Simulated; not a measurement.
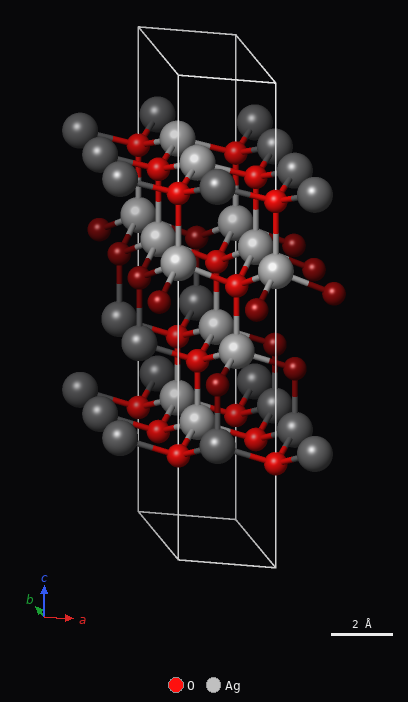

The structure as given in the input (ball-and-stick view of the 1 × 2 repeat of the cell, with the vacuum cut short, seen slightly off an axis; neighbours outside the cell are drawn fainter). An atom can appear more than once, as a periodic image.

## Single-point calculation, with input and output: AgO

AgO (slab, 8 atoms in the cell), computed with DFT PBE, scalar-relativistic, plane waves, PAW, no spin polarisation.

The structure derives from an entry of the Crystallography Open Database. It belongs to a series of runs on one base structure; here: clean surface. Figures and captions count atoms from 1; the log counts them from 0 in places.

The input
```yaml
crystal:
  lattice:
    - [3.40542626, 0.0, 0.0]
    - [-1.70271313, 2.94918565, 0.0]
    - [0.0, 0.0, 29.0366863701]
  atoms:
    - { symbol: O, position: [0.0, 0.0, 0.3443919142] }
    - { symbol: Ag, position: [0.3333333334, 0.6666666669, 0.368331619] }
    - { symbol: O, position: [0.3333333334, 0.6666666669, 0.4401507334] }
    - { symbol: Ag, position: [0.6666666666, 0.3333333334, 0.4640904381] }
    - { symbol: O, position: [0.6666666666, 0.3333333334, 0.5407048111] }
    - { symbol: Ag, position: [0.0, 0.0, 0.5705006514] }
    - { symbol: O, position: [0.0, 0.0, 0.6525541733] }
    - { symbol: Ag, position: [0.3333333334, 0.6666666669, 0.672741936] }
basis:
  ecutwfc: 420.0
  fft_grid_basis: typed
kpoints:
  mp_grid: { grid: [18, 18, 1] }
hamiltonian:
  xc: pbe
  pseudopotentials: { kind: paw }
scf:
  occupations: { method: gaussian, width: 0.05 }
output:
  forces: true
  eigenvalues: true
  band_densities:
    - { e_range: [-2.0, -1.0] }
    - { e_range: [-1.0, -0.5] }
    - { e_range: [-0.5, -0.25] }
    - { e_range: [-0.25, 0.0] }
    - { e_range: [0.0, 0.25] }
    - { e_range: [0.25, 0.5] }
    - { e_range: [0.5, 1.0] }
    - { e_range: [1.0, 1.5] }
  band_residual_tolerance: 1.0e-05
  write_potential: true
  elf: true
  write_density: true
  volumetric_format: npy
efield:
  axis: 3
  dipole_correction: true
  ramp_width: 0.04
checkpoint:
  read: start.run
  write: ck
  compress: false
  write_wavefunctions: false
  write_every: 100000
```

Run as:
```bash
dft run input.yaml --threads 1 --pin off --max-ram 2211MiB --backend cpu --events-out ev --progress --plain --runs-dir out
```

The program's output
```
Engine: dft, aarch64-unknown-linux-gnu
Pseudopotentials: kind: paw
Pseudopotential: O, paw, valence charge 6, recommended cutoff 420 eV (normal), O.paw
Pseudopotential: Ag, paw, valence charge 19, recommended cutoff 420 eV (normal), Ag.paw
Functional definition: PBE
  parameter kappa = 0.804
  parameter beta = 0.06672455060314922
  exchange = pbe_x(kappa = kappa, mu = beta*pi^2/3)
  correlation = pbe_c(beta = beta)
Crystal: 8 atoms, lattice volume = 291.622 Å³
Basis set: ecut = 420 eV, 5701 PW (Γ), exchange–correlation on 48×48×400 points (8 copies of the dense FFT grid, shifted against one another)
Bands: 60, of which v1, the nominal top of the filled ones, is band 50 counted from 1 (49 counted from 0)
Symmetry: 6 space group operations
Space group: P3m1 (ITA 156), of the structure as read, at distance tolerance 6.6e-5 Å
k-points: 37 of 324 (time reversal used)
Non-local potential: O, projectors of the file, l = 0: 2, l = 1: 2, l = 2: 1
Non-local potential: Ag, projectors of the file, l = 0: 3, l = 1: 2, l = 2: 2, l = 3: 1
PAW form: soft (Blöchl's): semilocal exchange-correlation on the pseudo side does not see the compensation charge
PAW one-centre angular grid: O, 110 points (default); XC on 64 Gauss nodes
PAW one-centre angular grid: Ag, 590 points (default); XC on 64 Gauss nodes
Initial density: read from a saved state, or passed on in memory by an earlier SCF of this step, an earlier step, the calling program or the single point that the run made first
Stability of the state it starts from, as read at its close in the unpolarized treatment: not read negative (Ritz values of 1 − χ₀K, real part plus size of imaginary part, from 1.2 to 1.3, by its mixing steps under the symmetry group of the SCF that read it)
Initial wavefunctions: pseudopotential atomic-orbital guess
Functional: x = pbe(κ = 0.804, μ = 0.2195149727645171), c = pbe(β = 0.06672455060314922)
iter 1 solved again at ethr=5.23e-5 eV; its pass at ethr=3.10e-3 eV (dr2=5.23e-2 eV) is discarded
SCF iter   1: F=—  HF=-32619.425457 eV  |F-HF|=—  |Δ(HF+E_count)|=         —  Δρ=1.55e-3  dr2=5.13e-2  ethr=5.23e-5  p=0.138 e·Å  D=8.55e-2 V/Å  ΔV_dip=-2.48 eV  dr2_dipole=2.08e-2  V_vac-E_F(+/−)=4.40/6.88 eV  ⟨swp⟩=2.8  Hψ=12409  notcnv=0
efield: sawtooth ramp at fractional position 0.9800 (handed on by an earlier solve), width 0.0400; the density the first Hamiltonian is built on has a dipole p = 0.138 e·Å; the dipole correction subtracts the counter field D = 8.55e-2 V/Å, which shifts the + side's vacuum level by -2.48 eV against the − side's; the planar-averaged density in the ramp window peaks in size at 4.1e-6 e/Å³
preconditioner: auto → LDOS  [metal: Δε(μ)=0.009 eV  Ē_g=9.791 eV  σ=0.050 eV  W_gap=0.10  n_scr=62 (ndim 8)  ℏωp=17.9 eV  f_vac=0.580  D(μ)=9.11/eV (n_scr^D=74)  β→1.0]
SCF iter   2: F=—  HF=-32619.424282 eV  |F-HF|=—  |Δ(HF+E_count)|=   1.17e-3  Δρ=3.92e-4  dr2=2.36e-3  ethr=5.13e-5  p=0.139 e·Å  D=8.64e-2 V/Å  ΔV_dip=-2.51 eV  dr2_dipole=1.06e-3  V_vac-E_F(+/−)=4.38/6.89 eV  ⟨swp⟩=2.1  Hψ=2369  notcnv=0
SCF iter   3: F=—  HF=-32619.424422 eV  |F-HF|=—  |Δ(HF+E_count)|=   1.40e-4  Δρ=2.14e-4  dr2=1.55e-4  ethr=2.36e-6  p=0.140 e·Å  D=8.70e-2 V/Å  ΔV_dip=-2.53 eV  dr2_dipole=4.57e-6  V_vac-E_F(+/−)=4.36/6.89 eV  ⟨swp⟩=1.9  Hψ=2357  notcnv=0  defer=1
SCF iter   4: F=—  HF=-32619.424410 eV  |F-HF|=—  |Δ(HF+E_count)|=   1.24e-5  Δρ=4.29e-5  dr2=9.98e-6  ethr=1.55e-7  p=0.140 e·Å  D=8.70e-2 V/Å  ΔV_dip=-2.52 eV  dr2_dipole=3.69e-8  V_vac-E_F(+/−)=4.37/6.89 eV  ⟨swp⟩=2.1  Hψ=2967  notcnv=0  defer=1
SCF iter   5: F=—  HF=-32619.424126 eV  |F-HF|=—  |Δ(HF+E_count)|=   2.84e-4  Δρ=2.96e-5  dr2=3.44e-6  ethr=9.98e-9  p=0.140 e·Å  D=8.70e-2 V/Å  ΔV_dip=-2.53 eV  dr2_dipole=6.99e-8  V_vac-E_F(+/−)=4.37/6.89 eV  ⟨swp⟩=2.0  Hψ=3763  notcnv=0  defer=1
SCF iter   6: F=—  HF=-32619.424125 eV  |F-HF|=—  |Δ(HF+E_count)|=   5.69e-7  Δρ=1.66e-5  dr2=9.81e-7  ethr=3.44e-9  p=0.140 e·Å  D=8.70e-2 V/Å  ΔV_dip=-2.53 eV  dr2_dipole=5.35e-11  V_vac-E_F(+/−)=4.37/6.89 eV  ⟨swp⟩=2.0  Hψ=3148  notcnv=0  defer=1
SCF iter   7: F=—  HF=-32619.424126 eV  |F-HF|=—  |Δ(HF+E_count)|=   8.11e-7  Δρ=7.47e-6  dr2=2.48e-7  ethr=9.81e-10  p=0.140 e·Å  D=8.70e-2 V/Å  ΔV_dip=-2.53 eV  dr2_dipole=5.81e-10  V_vac-E_F(+/−)=4.37/6.89 eV  ⟨swp⟩=2.3  Hψ=2970  notcnv=0  defer=1
SCF iter   8: F=-32619.424126 eV  HF=-32619.424126 eV  |F-HF|=3.01e-8  |Δ(HF+E_count)|=   1.69e-7  Δρ=2.67e-6  dr2=3.04e-8  ethr=1.00e-10  p=0.140 e·Å  D=8.70e-2 V/Å  ΔV_dip=-2.53 eV  dr2_dipole=1.17e-10  V_vac-E_F(+/−)=4.37/6.89 eV  ⟨swp⟩=20.8  Hψ=17943  notcnv=0
SCF 1 converged in 8 iterations: F = -32619.424126 eV  dr2 = 3.04e-8
  greatest PAW one-centre occupation: 1.000 electrons in one spin orbital (limit 2), on the Ag atom at site 1 (counted from 0), in its partial waves of l = 0
```

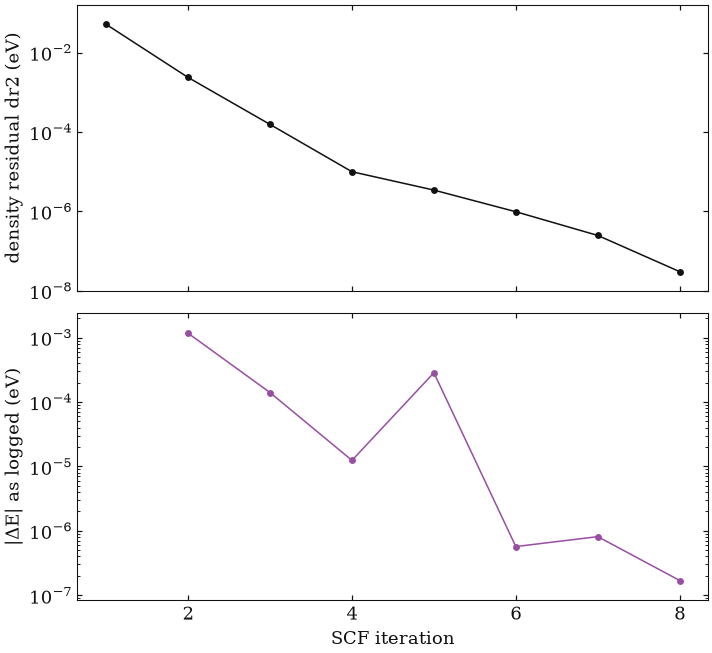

Convergence of the self-consistent field: density residual dr2 and size of the energy change against the SCF iteration. The residual falls at every step.

```
WARN: The output density's exchange-correlation potential varies sharply where the density is thin. Do not read a vacuum level from v_tot or v_xc, or from such a field of the output density. On a cell that repeats whose density bears no net charge and no dipole along the vacuum's axis use v_es (v_loc + v_h of the components); under efield.dipole_correction with no amplitude use v_es + v_field, which holds any external_charges[].barrier, or the levels of the report's work_function block, which leave it out; under a non-zero efield.amplitude the vacuum is tilted and has no level; on a cell that repeats and bears such a dipole with no correction it is tilted too, and efield.dipole_correction with no amplitude gives each side of its ramp a level where efield: is served; in a cell that repeats whose density bears a net charge (total_charge, or a fill off its count) it is curved and has none; of a slab under crystal.periodic whose density bears no net charge use v_es, which has a level on each side, short of where the two are joined; of another it falls or rises all the way out and has none; of a slab beside external_charges read slab_vacuum_level instead, which it has where they leave it neutral. The grid or the basis barely resolves most such structure, and the values can differ between equally converged runs; as a rule a tighter scf.convergence.dr2_threshold does not remove it. Where the density itself ripples (under the LDA too) a higher basis.ecutwfc lessens it. The files hold the spikes' plane waves up to the density's cutoff. Files: v_tot_of_output_density and the like, and their columns of v_z.tsv (output.write_potential); v_xc_of_output_density and the like, and their columns of v_comp_z.tsv (output.write_potential_components). Measured: with its Gaussian average of σ = 0.25 Å subtracted twice, the exchange-correlation potential is over 0.1 eV at 18 of the grid points where the equally averaged density (valence and model cores) is under 1e-3 e/Å³, and 0.134 eV at the most among them, at an averaged density of 3.2e-8 e/Å³. The input density's (outcome.potential() and, of a run that writes arrays, v_tot and v_xc) is over 0.1 eV, so measured, at 31 points of its own thin density, 0.152 eV at the most. See output.write_potential in the manual, Limitations
SCF converged after 8 iterations
Free energy (F): -32619.424126 eV
Harris-Foulkes:  -32619.424126 eV  (|F-HF|=3.01e-8)
Internal energy: -32619.412578 eV  (E = F + TS)
E sigma→0 (E₀):  -32619.418352 eV
Entropy (-TS):   -0.011548 eV (-1.443 meV/atom)
Fermi energy:    0.753075 eV
Dipole field:    D = 0.087024 V/Å  (p = 0.140249 e·Å, saw-weighted, corrected)
Work function:   Φ+ = 4.3665 eV   Φ− = 6.8934 eV
Levels:          The Fermi level and band energies are counted from a zero that moves with the ramp; work functions are not
--- Per-component energies (eV) ---
  E_band       = -2296.126367
  E_kinetic    = 2792.590398
  E_local      = -169753.538003  (includes V_loc(G=0)·N_el)
  E_nonlocal   = 519.889952
  E_hartree    = 83616.766938
  E_xc         = -1025.647195
  E_vxc        = -1304.076131  (∫ρ·V_xc dr)
  E_paw        = -16236.345870  (= ΣΔE_a)
  E_vpaw       = -1781.256957  (= ΣTr[D̂ρ^β])
  E_aug_tail   = 0.010639  (compensation charges beyond the density's cutoff)
  E_efield     = 0.006103  (sawtooth field / dipole correction)
  E_vefield    = -3.283983  (∫n·V_field dr)
  E_ewald      = 67466.854460
  E_smearing   = -0.011548  (= −TS)
  E_closure    = -0.000000  (closes the sum)
  Σ components = -32619.424126   (vs F -32619.424126, Δ=0.00e0)
--- Forces (eV/Å), atoms counted from 1 ---
  atom   1  O      0.00000000    -0.00000000     0.20650234
  atom   2  Ag    -0.00000000     0.00000000    -1.36029174
  atom   3  O     -0.00000000    -0.00000000     0.11210987
  atom   4  Ag    -0.00000000     0.00000000     1.02427303
  atom   5  O      0.00000000    -0.00000000     0.00173442
  atom   6  Ag     0.00000000     0.00000000     0.03279226
  atom   7  O     -0.00000000    -0.00000000    -0.03106447
  atom   8  Ag     0.00000000     0.00000000     0.01397131
  max |Σ_I F_I| component: 2.70e-5 eV/Å
--- Band table (eV; the first three rows and the last of 37) ---
  k-point 0: bands = ["-90.5757", "-90.3451", "-90.2267", "-89.9181", "-54.0627", "-54.0627", "-54.0000", "-53.8747", "-53.8747", "-53.7557", "-53.7385", "-53.7385", "-53.6638", "-53.4491", "-53.4491", "-53.3194", "-17.5588", "-17.3551", "-16.7752", "-16.6330", "-5.2507", "-5.2507", "-5.1180", "-5.0742", "-5.0742", "-4.7549", "-4.7549", "-4.4490", "-4.4210", "-4.1640", "-4.1640", "-3.5843", "-2.5280", "-2.5280", "-2.4340", "-2.4340", "-2.3062", "-2.3062", "-2.0363", "-2.0363", "-1.6354", "-1.0626", "-0.0357", "0.7611", "0.9647", "0.9647", "1.2772", "1.2772", "1.5361", "1.5771", "1.5771", "1.6633", "1.6633", "2.2957", "3.3646", "4.7059", "5.2474", "5.9710", "6.8110", "7.5234"]
  k-point 1: bands = ["-90.5757", "-90.3451", "-90.2267", "-89.9181", "-54.0632", "-54.0628", "-54.0000", "-53.8753", "-53.8749", "-53.7557", "-53.7391", "-53.7386", "-53.6638", "-53.4496", "-53.4492", "-53.3194", "-17.5512", "-17.3469", "-16.7688", "-16.6259", "-5.2542", "-5.2272", "-5.1091", "-5.0827", "-5.0568", "-4.7541", "-4.7317", "-4.4429", "-4.3986", "-4.1638", "-4.1477", "-3.5687", "-2.5328", "-2.5307", "-2.4515", "-2.4382", "-2.3045", "-2.3041", "-2.0418", "-2.0364", "-1.6295", "-1.0468", "-0.0260", "0.7615", "0.8855", "0.9399", "1.1936", "1.2535", "1.4440", "1.5243", "1.5446", "1.6401", "1.7042", "2.4002", "3.4313", "4.7811", "5.3094", "6.0456", "6.8771", "7.5742"]
  k-point 2: bands = ["-90.5756", "-90.3450", "-90.2266", "-89.9180", "-54.0649", "-54.0632", "-53.9998", "-53.8771", "-53.8753", "-53.7555", "-53.7407", "-53.7390", "-53.6636", "-53.4512", "-53.4496", "-53.3192", "-17.5293", "-17.3234", "-16.7504", "-16.6058", "-5.2603", "-5.1585", "-5.1342", "-5.0493", "-5.0067", "-4.7480", "-4.6640", "-4.4288", "-4.3416", "-4.1491", "-4.1009", "-3.5254", "-2.5437", "-2.5404", "-2.4942", "-2.4487", "-2.2999", "-2.2956", "-2.0559", "-2.0357", "-1.6198", "-1.0053", "-0.0098", "0.6508", "0.7196", "0.8649", "0.9832", "1.1824", "1.2786", "1.3183", "1.4503", "1.5715", "1.8799", "2.6548", "3.6178", "4.9936", "5.4867", "6.2589", "7.0717", "7.7268"]
  k-point 36: bands = ["-90.5747", "-90.3440", "-90.2257", "-89.9171", "-54.0771", "-54.0743", "-53.9978", "-53.8907", "-53.8871", "-53.7535", "-53.7533", "-53.7505", "-53.6616", "-53.4626", "-53.4606", "-53.3172", "-17.2848", "-17.0609", "-16.5414", "-16.3808", "-4.8567", "-4.6658", "-4.5698", "-4.4887", "-4.1597", "-4.0476", "-3.8429", "-3.8408", "-3.5804", "-3.3023", "-3.2039", "-2.9184", "-2.8686", "-2.8322", "-2.6240", "-2.5256", "-2.2103", "-2.1997", "-2.1779", "-2.0397", "-1.9211", "-1.6230", "-1.5986", "-1.4378", "-1.1565", "-0.6235", "-0.5573", "-0.2087", "-0.0195", "0.0455", "0.1202", "0.2969", "6.3947", "7.7895", "7.9068", "8.2328", "8.2891", "8.6081", "8.7096", "8.9603"]
--- Band densities, each state counted as filled ---
  window                                       electrons  max residual (eV)  cut levels
  e_range: [-2, -1]                             5.895062             2.9e-9           0
  e_range: [-1, -0.5]                           5.092593             3.5e-9           0
  e_range: [-0.5, -0.25]                        2.438272             2.9e-9           0
  e_range: [-0.25, 0]                           2.370370             3.6e-9           0
  e_range: [0, 0.25]                            1.685185             3.3e-6           0
  e_range: [0.25, 0.5]                          1.407407             3.2e-6           0
  e_range: [0.5, 1]                             0.895062             1.9e-6           0
  e_range: [1, 1.5]                             0.185185             2.5e-6           0
```

File band_densities.tsv
```
# window	n_electrons	max_residual_ev	n_cut_levels
# fermi_ev = 0.753075
# range_zeros_ev = 0.753075
# range_zeros_ev: from where a range's energies are measured, in spin up and in spin down where the run solves two channels
e_range_-2_-1	5.895062	2.915e-9	0
e_range_-1_-0.5	5.092593	3.459e-9	0
e_range_-0.5_-0.25	2.438272	2.888e-9	0
e_range_-0.25_0	2.370370	3.610e-9	0
e_range_0_0.25	1.685185	3.349e-6	0
e_range_0.25_0.5	1.407407	3.162e-6	0
e_range_0.5_1	0.895062	1.884e-6	0
e_range_1_1.5	0.185185	2.520e-6	0
```

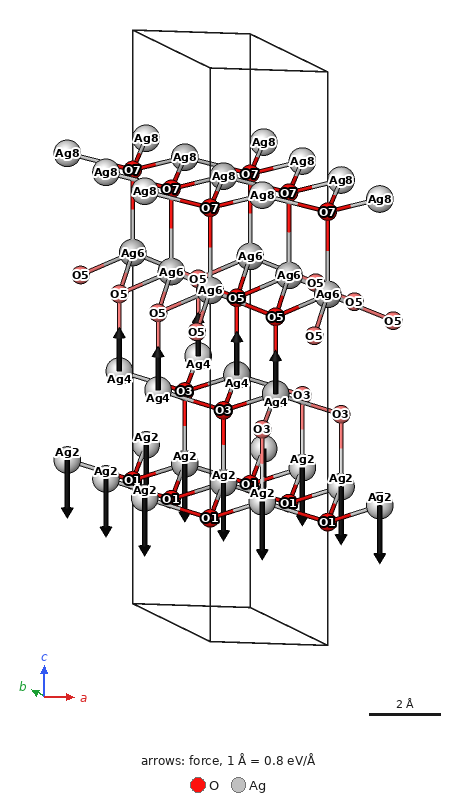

Forces on the atoms as black arrows (ball-and-stick view of the 1 × 2 repeat of the cell, with the vacuum cut short, seen slightly off an axis; neighbours outside the cell are drawn fainter; atoms are numbered from 1 in the order of the input); the smallest are left out. The largest act on Ag2 (1.36 eV/Å); Ag4 (1.02 eV/Å). The geometry is not a stationary point of this energy.

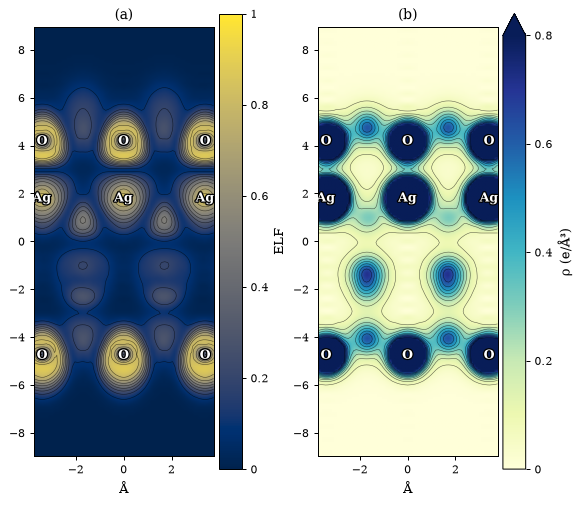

(a) ELF; (b) valence electron density on the (010) plane of the calculation cell, a cut from vacuum to vacuum. Atoms in the plane: O and Ag. The density dies away to nearly zero in the vacuum. The strong features right at Ag lie inside the PAW spheres (semicore, d or f shells) and say nothing about bonding. The fields are those of the smooth PAW valence density.

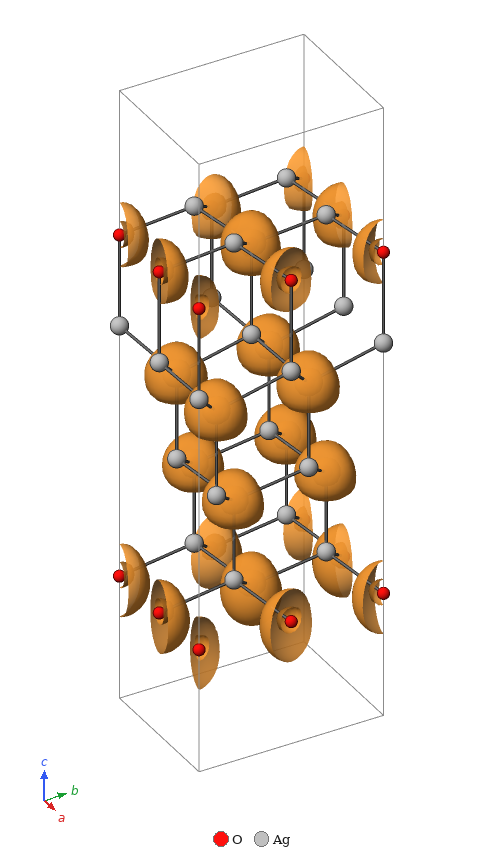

Isosurface of the electron localisation function at 0.7 (orange), seen at an oblique angle. Only the valence region is drawn (cores and ρ < 0.01 e/Å³ removed). Sticks mark near contacts. Along the contacts the grid gives the following. Ag–O (2.05 Å): the ELF peaks at about 0.85 in the valence shell of O, 0.6 Å from its nucleus, and drops to about 0.15 between the two atoms; no shared pair; the contact is polar. Ag–O (2.15 Å): the ELF peaks at about 0.85 in the valence shell of O, 0.6 Å from its nucleus, and drops to about 0.15 between the two atoms; no shared pair; the contact is polar.

Key numbers

- outcome: converged
- electrons treated: 100
- free energy: −32619.4241 eV
- work function, top face: 4.37 eV
- work function, bottom face: 6.89 eV
- Fermi energy: 0.753 eV
- gap on the k-point mesh: none (metallic)
- work function (upper face): 4.37 eV
- largest force (length of the vector): 1.360 eV/Å
- hardware: 1 thread of Arm Neoverse V2, 112 GiB of memory available, shared host
- wall time: 80 s
- peak memory: 0.7 GiB

Notes on the run: the exchange-correlation potential is rough where the density is thin.
